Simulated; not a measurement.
# NbP: how the settings move a single-point run

Aim: see which settings change the result for NbP, by how much, and at what cost.

Program: an electronic-structure code. Level of theory: reference: DFT, PBE, plane waves, PAW. These are calculated values, not measurements.

1 further run of the same task is left out (it didn't finish).

## Step 1: The starting structure

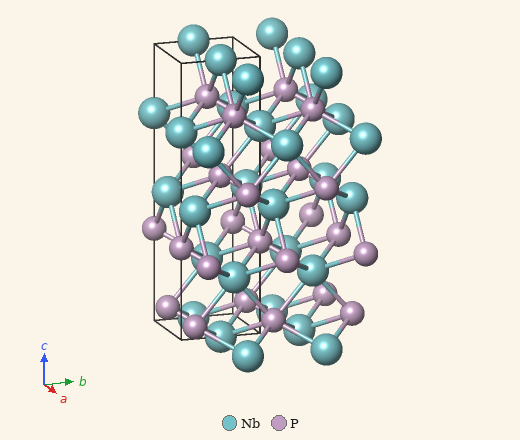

Start, viewed slightly off an axis; niobium teal, phosphorus pink. 2×2×1 cells are drawn. Atoms on the faces are drawn again on the opposite ones. The cell drawn here is the conventional one.

Structure file:

```
CELL_PARAMETERS angstrom
-1.66918 1.66918 5.73202
1.66918 -1.66918 5.73202
1.66918 1.66918 -5.73202
ATOMIC_POSITIONS crystal
Nb 0.74982 0.74982 0.00000
Nb 0.49982 0.99982 0.50000
P 0.33281 0.33281 0.00000
P 0.08281 0.58281 0.50000
```

## Step 2: Reference

The input, input.yaml:

```yaml
crystal:
  lattice:
    - [-1.6691837428, 1.6691837428, 5.732023094]
    - [1.6691837428, -1.6691837428, 5.732023094]
    - [1.6691837428, 1.6691837428, -5.732023094]
  atoms:
    - { symbol: Nb, position: [0.7498223616, 0.7498223616, 0.0] }
    - { symbol: Nb, position: [0.4998223616, 0.9998223616, 0.5] }
    - { symbol: P, position: [0.3328062134, 0.3328062134, 0.0] }
    - { symbol: P, position: [0.0828062134, 0.5828062134, 0.5] }
kpoints:
  mp_grid: { grid: [8, 8, 8] }
hamiltonian:
  xc: pbe
scf:
  occupations: { method: fermi_dirac, width: 0.02 }
  n_extra_bands: 5
output:
  forces: true
  stress: true
  eigenvalues: true
```

Run with:

```bash
dft run input.yaml --threads 4 --pin off --max-ram 4608MiB --backend cpu --events-out ev --progress --plain --runs-dir out
```

The program printed (excerpt; [...] marks lines left out):

```text
Warning: RAYON_NUM_THREADS=4 ignored (pool sized by the plan → 4); use --threads N
[...]
scf.n_extra_bands = 5 over 18 filled bands (N_el = 36.0): the run solves 23 bands
[...]
Pseudopotentials: kind: paw
Pseudopotential: Nb, paw, valence charge 13, recommended cutoff 420 eV (normal), Nb.paw
Pseudopotential: P, paw, valence charge 5, recommended cutoff 420 eV (normal), P.paw
Functional definition: PBE
[...]
Crystal: 4 atoms, lattice volume = 63.882 Å³
Basis set: ecut = 420 eV, 1215 PW (Γ), FFT grids on a1+a3, a2+a3, a3, exchange–correlation on 48×48×90 points (8 copies of the dense FFT grid, shifted against one another)
Bands: 23, of which v1, the nominal top of the filled ones, is band 18 counted from 1 (17 counted from 0)
Symmetry: 8 space group operations
Space group: I41md (ITA 109), of the structure as read, at distance tolerance 4.0e-5 Å
k-points: 59 of 512 (time reversal used)
[...]
SCF iter   1: F=—  HF=-10620.057557 eV  |F-HF|=—  |Δ(HF+E_count)|=         —  Δρ=8.29e-3  dr2=3.22e-2  ethr=1.77e-3  ⟨swp⟩=6.2  Hψ=7010  notcnv=0
[...]
SCF iter   6: F=-10620.056270 eV  HF=-10620.056270 eV  |F-HF|=2.73e-9  |Δ(HF+E_count)|=   7.90e-9  Δρ=5.39e-6  dr2=1.66e-8  ethr=2.78e-10  ⟨swp⟩=6.9  Hψ=5185  notcnv=0
[...]
SCF converged after 6 iterations
Free energy (F): -10620.056270 eV
[...]
E sigma→0 (E₀):  -10620.055681 eV
Entropy (-TS):   -0.001178 eV (-0.295 meV/atom)
Fermi energy:    14.992445 eV
[...]
--- Forces (eV/Å), atoms counted from 1 ---
  atom   1  Nb    -0.00000000    -0.00000000     0.02597146
  atom   2  Nb     0.00000000    -0.00000000     0.02597146
  atom   3  P     -0.00000000     0.00000000    -0.02597021
  atom   4  P      0.00000000     0.00000000    -0.02597021
[...]
--- Stress (GPa, compression-positive) ---
        0.751264      -0.000000      -0.000000
       -0.000000       0.751264       0.000000
       -0.000000      -0.000000       0.269239
  P = ⅓ Tr σ = 0.5906 GPa (5.906 kbar)
--- Band table (eV; the first three rows and the last of 59) ---
  k-point 0: bands = ["-39.9073", "-39.8695", "-16.1897", "-15.9819", "-15.9819", "-15.8386", "-15.8386", "-15.7995", "2.2477", "4.6634", "8.8078", "11.9480", "12.7647", "12.7647", "12.8454", "13.2592", "13.6447", "13.6447", "15.8481", "16.6152", "17.6615", "18.1740", "18.1740"]
[...]
```

Wall time 3.6 s (4 threads of Arm Neoverse N1, shared host); peak memory 0.46 GiB.

## Step 3: Changed: ecutwfc 200

Edit input.yaml of step 2 so:

```diff
@@ -21 +21,3 @@
   eigenvalues: true
+basis:
+  ecutwfc: 200
```

Run with:

```bash
dft run input.yaml --threads 4 --pin off --max-ram 4608MiB --backend cpu --events-out ev --progress --plain --runs-dir out
```

The program printed (excerpt; [...] marks lines left out):

```text
Warning: basis.ecutwfc = 200 eV is below the records' recommended 420 eV, and the density's cutoff is lower with it unless basis.ecutrho_ratio is high enough to keep the records' density cutoff: compare with a run at a higher cutoff
Warning: RAYON_NUM_THREADS=4 ignored (pool sized by the plan → 4); use --threads N
[...]
scf.n_extra_bands = 5 over 18 filled bands (N_el = 36.0): the run solves 23 bands
[...]
[... 4 set-up lines as earlier in the session ...]
[...]
Crystal: 4 atoms, lattice volume = 63.882 Å³
Basis set: ecut = 200 eV, 393 PW (Γ), FFT grids on a1+a3, a2+a3, a3, exchange–correlation on 32×32×60 points (8 copies of the dense FFT grid, shifted against one another)
Bands: 23, of which v1, the nominal top of the filled ones, is band 18 counted from 1 (17 counted from 0)
[... 2 set-up lines as earlier in the session ...]
k-points: 59 of 512 (time reversal used)
[...]
SCF iter   1: F=—  HF=-10614.489147 eV  |F-HF|=—  |Δ(HF+E_count)|=         —  Δρ=4.32e-2  dr2=6.84e-1  ethr=1.77e-3  ⟨swp⟩=6.2  Hψ=6672  notcnv=0
[...]
SCF iter   7: F=-10614.269222 eV  HF=-10614.269222 eV  |F-HF|=4.91e-11  |Δ(HF+E_count)|=   5.18e-8  Δρ=1.98e-6  dr2=1.40e-9  ethr=2.78e-10  ⟨swp⟩=4.0  Hψ=4256  notcnv=0
[...]
SCF converged after 7 iterations
Free energy (F): -10614.269222 eV
[...]
E sigma→0 (E₀):  -10614.268718 eV
Entropy (-TS):   -0.001008 eV (-0.252 meV/atom)
Fermi energy:    15.092957 eV
[...]
--- Forces (eV/Å), atoms counted from 1 ---
  atom   1  Nb    -0.00000000     0.00000000     0.03260538
  atom   2  Nb     0.00000000     0.00000000     0.03260538
  atom   3  P     -0.00000000     0.00000000    -0.03261663
  atom   4  P      0.00000000     0.00000000    -0.03261663
[...]
--- Stress (GPa, compression-positive) ---
       -4.469908       0.000000      -0.000000
        0.000000      -4.469908      -0.000000
       -0.000000      -0.000000      -4.853409
  P = ⅓ Tr σ = -4.5977 GPa (-45.977 kbar)
--- Band table (eV; the first three rows and the last of 59) ---
[... band rows left out ...]
[...]
```

Wall time 1.8 s (4 threads of Arm Neoverse N1, shared host); peak memory 0.37 GiB.

Changing the cutoff moves the energy by +1.45 eV/atom, and the pressure goes from 0.6 to -4.6 GPa. The lower cutoff gives the higher energy: the smaller basis describes the state less well. The log warns that the cutoff is under what these potentials recommend, so the shift is basis error. Cost: 7 SCF cycles against 6, 1.8 s against 3.6 s.

## Step 4: Changed: occupations.method methfessel_paxton, occupations.width 0.001

Edit input.yaml of step 2 so:

```diff
@@ -15,3 +15,3 @@
 scf:
-  occupations: { method: fermi_dirac, width: 0.02 }
+  occupations: { method: methfessel_paxton, width: 0.001 }
   n_extra_bands: 5
```

Run with:

```bash
dft run input.yaml --threads 4 --pin off --max-ram 4608MiB --backend cpu --events-out ev --progress --plain --runs-dir out
```

The program printed (excerpt; [...] marks lines left out):

```text
Warning: RAYON_NUM_THREADS=4 ignored (pool sized by the plan → 4); use --threads N
[...]
scf.n_extra_bands = 5 over 18 filled bands (N_el = 36.0): the run solves 23 bands
[...]
[... 4 set-up lines as earlier in the session ...]
[...]
Crystal: 4 atoms, lattice volume = 63.882 Å³
Basis set: ecut = 420 eV, 1215 PW (Γ), FFT grids on a1+a3, a2+a3, a3, exchange–correlation on 48×48×90 points (8 copies of the dense FFT grid, shifted against one another)
Bands: 23, of which v1, the nominal top of the filled ones, is band 18 counted from 1 (17 counted from 0)
[... 2 set-up lines as earlier in the session ...]
k-points: 59 of 512 (time reversal used)
[...]
SCF converged after 6 iterations
Stability not checked: this state was not tested for a lower state beside it, because cold or Methfessel-Paxton smearing, or corrected tetrahedra, fill the levels in a way that the test cannot read (fill_not_monotonic; see scf.lower_state_search)
Free energy (F): -10620.055522 eV
[...]
E sigma→0 (E₀):  -10620.055521 eV
Entropy (-TS):   -0.000004 eV (-0.001 meV/atom)
Fermi energy:    15.002047 eV
[...]
--- Forces (eV/Å), atoms counted from 1 ---
  atom   1  Nb    -0.00000000     0.00000000     0.03152695
  atom   2  Nb     0.00000000    -0.00000000     0.03152695
  atom   3  P     -0.00000000    -0.00000000    -0.03154305
  atom   4  P      0.00000000    -0.00000000    -0.03154305
[...]
--- Stress (GPa, compression-positive) ---
        0.740341      -0.000000      -0.000000
       -0.000000       0.740341       0.000000
       -0.000000       0.000000       0.291441
  P = ⅓ Tr σ = 0.5907 GPa (5.907 kbar)
--- Band table (eV; the first three rows and the last of 59) ---
[... band rows left out ...]
[...]
```

It took 4.1 s on 4 threads of Arm Neoverse N1, shared host; peak memory 0.47 GiB.

Changing the smearing hardly moves the energy: 0.0 meV/atom.

## Step 5: Changing settings: ecutwfc 350

Edit input.yaml of step 2 so:

```diff
@@ -21 +21,3 @@
   eigenvalues: true
+basis:
+  ecutwfc: 350
```

Run with:

```bash
dft run input.yaml --threads 4 --pin off --max-ram 4608MiB --backend cpu --events-out ev --progress --plain --runs-dir out
```

The program printed (excerpt; [...] marks lines left out):

```text
Warning: basis.ecutwfc = 350 eV is below the records' recommended 420 eV, and the density's cutoff is lower with it unless basis.ecutrho_ratio is high enough to keep the records' density cutoff: compare with a run at a higher cutoff
Warning: RAYON_NUM_THREADS=4 ignored (pool sized by the plan → 4); use --threads N
[...]
scf.n_extra_bands = 5 over 18 filled bands (N_el = 36.0): the run solves 23 bands
[...]
[... 4 set-up lines as earlier in the session ...]
[...]
Crystal: 4 atoms, lattice volume = 63.882 Å³
Basis set: ecut = 350 eV, 949 PW (Γ), FFT grids on a1+a3, a2+a3, a3, exchange–correlation on 48×48×80 points (8 copies of the dense FFT grid, shifted against one another)
Bands: 23, of which v1, the nominal top of the filled ones, is band 18 counted from 1 (17 counted from 0)
[... 2 set-up lines as earlier in the session ...]
k-points: 59 of 512 (time reversal used)
[...]
SCF iter   1: F=—  HF=-10620.043249 eV  |F-HF|=—  |Δ(HF+E_count)|=         —  Δρ=8.28e-3  dr2=3.22e-2  ethr=1.77e-3  ⟨swp⟩=6.2  Hψ=6963  notcnv=0
[...]
SCF iter   6: F=-10620.041869 eV  HF=-10620.041869 eV  |F-HF|=2.75e-9  |Δ(HF+E_count)|=   1.72e-9  Δρ=5.50e-6  dr2=1.77e-8  ethr=2.78e-10  ⟨swp⟩=6.8  Hψ=5145  notcnv=0
[...]
SCF converged after 6 iterations
Free energy (F): -10620.041869 eV
[...]
E sigma→0 (E₀):  -10620.041280 eV
Entropy (-TS):   -0.001177 eV (-0.294 meV/atom)
Fermi energy:    14.992971 eV
[...]
--- Forces (eV/Å), atoms counted from 1 ---
  atom   1  Nb    -0.00000000    -0.00000000     0.02613789
  atom   2  Nb     0.00000000    -0.00000000     0.02613789
  atom   3  P     -0.00000000    -0.00000000    -0.02613658
  atom   4  P      0.00000000     0.00000000    -0.02613658
[...]
--- Stress (GPa, compression-positive) ---
        0.775819      -0.000000      -0.000000
       -0.000000       0.775819       0.000000
       -0.000000       0.000000       0.290829
  P = ⅓ Tr σ = 0.6142 GPa (6.142 kbar)
--- Band table (eV; the first three rows and the last of 59) ---
[... band rows left out ...]
[...]
```

It took 2.6 s on 4 threads of Arm Neoverse N1, shared host; peak memory 0.44 GiB.

Changing the cutoff moves the energy by +3.6 meV/atom. The lower cutoff gives the higher energy: the smaller basis describes the state less well. The log warns that the cutoff is under what these potentials recommend, so the shift is basis error.

## Step 6: Variant: ecutrho_ratio 12

Edit input.yaml of step 2 so:

```diff
@@ -17,2 +17,3 @@
   n_extra_bands: 5
+  max_iter: 100
 output:
@@ -21 +22,3 @@
   eigenvalues: true
+basis:
+  ecutrho_ratio: 12
```

Run with:

```bash
dft run input.yaml --threads 4 --pin off --max-ram 4608MiB --backend cpu --events-out ev --progress --plain --runs-dir out
```

The program printed (excerpt; [...] marks lines left out):

```text
Warning: RAYON_NUM_THREADS=4 ignored (pool sized by the plan → 4); use --threads N
[...]
scf.n_extra_bands = 5 over 18 filled bands (N_el = 36.0): the run solves 23 bands
[...]
[... 4 set-up lines as earlier in the session ...]
[...]
Crystal: 4 atoms, lattice volume = 63.882 Å³
Basis set: ecut = 420 eV, 1215 PW (Γ), FFT grids on a1+a3, a2+a3, a3, exchange–correlation on 80×80×144 points (8 copies of the dense FFT grid, shifted against one another)
Bands: 23, of which v1, the nominal top of the filled ones, is band 18 counted from 1 (17 counted from 0)
[... 2 set-up lines as earlier in the session ...]
k-points: 59 of 512 (time reversal used)
[...]
SCF iter   1: F=—  HF=-10620.057555 eV  |F-HF|=—  |Δ(HF+E_count)|=         —  Δρ=8.32e-3  dr2=3.22e-2  ethr=1.77e-3  ⟨swp⟩=6.2  Hψ=7010  notcnv=0
[...]
SCF iter   6: F=-10620.056270 eV  HF=-10620.056270 eV  |F-HF|=2.74e-9  |Δ(HF+E_count)|=   8.12e-9  Δρ=5.39e-6  dr2=1.66e-8  ethr=2.78e-10  ⟨swp⟩=6.9  Hψ=5183  notcnv=0
[...]
SCF converged after 6 iterations
Free energy (F): -10620.056270 eV
[...]
E sigma→0 (E₀):  -10620.055681 eV
Entropy (-TS):   -0.001178 eV (-0.295 meV/atom)
Fermi energy:    14.992445 eV
[...]
--- Forces (eV/Å), atoms counted from 1 ---
  atom   1  Nb    -0.00000000    -0.00000000     0.02597143
  atom   2  Nb     0.00000000     0.00000000     0.02597143
  atom   3  P     -0.00000000     0.00000000    -0.02597018
  atom   4  P      0.00000000    -0.00000000    -0.02597018
[...]
--- Stress (GPa, compression-positive) ---
        0.751267      -0.000000      -0.000000
       -0.000000       0.751267      -0.000000
       -0.000000       0.000000       0.269241
  P = ⅓ Tr σ = 0.5906 GPa (5.906 kbar)
--- Band table (eV; the first three rows and the last of 59) ---
[... band rows left out ...]
[...]
```

Run time: 3.7 s. Hardware: 4 threads of Arm Neoverse N1, shared host; peak memory 0.55 GiB.

Changing the numerical grids leaves the energy as it was (0.0 meV/atom).

## Step 7: Variant: mp_grid.shift [0.5, 0.5, 0.5]

Edit input.yaml of step 2 so:

```diff
@@ -11,3 +11,3 @@
 kpoints:
-  mp_grid: { grid: [8, 8, 8] }
+  mp_grid: { grid: [8, 8, 8], shift: [0.5, 0.5, 0.5] }
 hamiltonian:
```

Run with:

```bash
dft run input.yaml --threads 4 --pin off --max-ram 4608MiB --backend cpu --events-out ev --progress --plain --runs-dir out
```

The program printed (excerpt; [...] marks lines left out):

```text
Warning: RAYON_NUM_THREADS=4 ignored (pool sized by the plan → 4); use --threads N
[...]
scf.n_extra_bands = 5 over 18 filled bands (N_el = 36.0): the run solves 23 bands
[...]
[... 4 set-up lines as earlier in the session ...]
[...]
Crystal: 4 atoms, lattice volume = 63.882 Å³
Basis set: ecut = 420 eV, 1215 PW (Γ), FFT grids on a1+a3, a2+a3, a3, exchange–correlation on 48×48×90 points (8 copies of the dense FFT grid, shifted against one another)
Bands: 23, of which v1, the nominal top of the filled ones, is band 18 counted from 1 (17 counted from 0)
[... 2 set-up lines as earlier in the session ...]
k-points: 56 of 512 (time reversal used)
[...]
SCF iter   1: F=—  HF=-10620.055886 eV  |F-HF|=—  |Δ(HF+E_count)|=         —  Δρ=8.36e-3  dr2=3.31e-2  ethr=1.77e-3  ⟨swp⟩=6.2  Hψ=6673  notcnv=0
[...]
SCF iter   6: F=-10620.054449 eV  HF=-10620.054449 eV  |F-HF|=2.69e-9  |Δ(HF+E_count)|=  8.42e-10  Δρ=5.54e-6  dr2=1.78e-8  ethr=2.78e-10  ⟨swp⟩=7.1  Hψ=4986  notcnv=0
[...]
SCF converged after 6 iterations
Free energy (F): -10620.054449 eV
[...]
E sigma→0 (E₀):  -10620.053585 eV
Entropy (-TS):   -0.001728 eV (-0.432 meV/atom)
Fermi energy:    14.990983 eV
[...]
--- Forces (eV/Å), atoms counted from 1 ---
  atom   1  Nb    -0.00000000     0.00000000     0.02731761
  atom   2  Nb     0.00000000     0.00000000     0.02731761
  atom   3  P     -0.00000000    -0.00000000    -0.02731596
  atom   4  P      0.00000000    -0.00000000    -0.02731596
[...]
--- Stress (GPa, compression-positive) ---
        0.707803       0.000000      -0.000000
        0.000000       0.707803       0.000000
       -0.000000       0.000000       0.410682
  P = ⅓ Tr σ = 0.6088 GPa (6.088 kbar)
--- Band table (eV; the first three rows and the last of 56) ---
[... band rows left out ...]
[...]
```

Run time: 3.5 s. Hardware: 4 threads of Arm Neoverse N1, shared host; peak memory 0.46 GiB.

Changing the k-point mesh hardly moves the energy: +0.5 meV/atom.

## Step 8: A run with other settings

Edit input.yaml of step 2 so:

```diff
@@ -16,3 +16,3 @@
   occupations: { method: fermi_dirac, width: 0.02 }
-  n_extra_bands: 5
+  n_extra_bands: 0
 output:
```

Run with:

```bash
dft run input.yaml --threads 4 --pin off --max-ram 4608MiB --backend cpu --events-out ev --progress --plain --runs-dir out
```

The program printed:

```text
Error: inconsistent input (scf.n_extra_bands, scf.occupations.method): n_bands = 18 leaves no empty band above the 18 bands per channel that the deck's 36 electrons occupy, and the occupations search for the Fermi level (a smearing at a finite width, or tetrahedra): a level found among occupied bands alone can fill a metal as an insulator; raise scf.n_extra_bands until at least 19 bands are solved (omitted, it auto-derives to 22) (see scf.n_extra_bands in the input reference)
```

Run time: 0.07 s. Hardware: 4 threads of Arm Neoverse N1, shared host; peak memory 0.089 GiB.

## Step 9: Reading the log

The program refused the input before any cycle. The line that matters: «inconsistent input (scf.n_extra_bands, scf.occupations.method): n_bands = 18 leaves no empty band above the 18 bands per channel that the deck's 36 electrons occupy ...»

In the input, scf.n_extra_bands is 0. The band count leaves no room above the highest filled state.

Fix: set scf.n_extra_bands to 5.

## Step 10: Side by side

| run | ending | energy change | pressure (GPa) | gap (eV) | force (eV/Å) | cycles | time |
| --- | --- | --- | --- | --- | --- | --- | --- |
| reference | converged | 0 | 0.6 | 0.00 | 0.03 | 6 | 3.6 s |
| 1: ecutwfc 200 | converged | +1.45 eV/atom | -4.6 | 0.00 | 0.03 | 7 | 1.8 s |
| 2: occupations.method methfessel_paxton, occupations.width 0.001 | converged | 0.0 meV/atom (σ→0) | 0.6 | 0.00 | 0.03 | 6 | 4.1 s |
| 3: ecutwfc 350 | converged | +3.6 meV/atom | 0.6 | 0.00 | 0.03 | 6 | 2.6 s |
| 4: ecutrho_ratio 12 | converged | 0.0 meV/atom | 0.6 | 0.00 | 0.03 | 6 | 3.7 s |
| 5: mp_grid.shift [0.5, 0.5, 0.5] | converged | +0.5 meV/atom | 0.6 | 0.00 | 0.03 | 6 | 3.5 s |
| 6: n_extra_bands 0 | refused | - | - | - | - | - | 0.07 s |

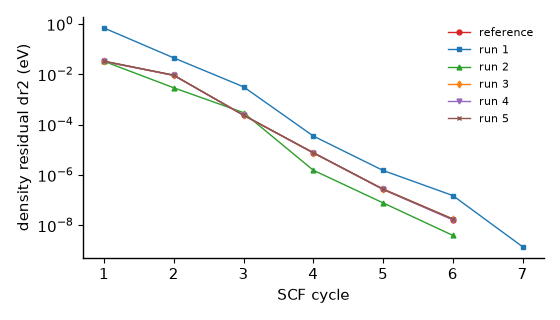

Residual by cycle in the longest SCF loop of each run; runs are numbered as in the table.

What this shows: Runs 1 and 3 ran under the cutoff that the potentials recommend, as the log warns, so basis error is mixed into their values, and swamps them where the cutoff is far short. Of the variants the dearest is «occupations.method methfessel_paxton, occupations.width 0.001» (4.1 s), the cheapest «ecutwfc 200» (1.8 s), on a shared host. 1 of the 6 altered inputs did not end normally.
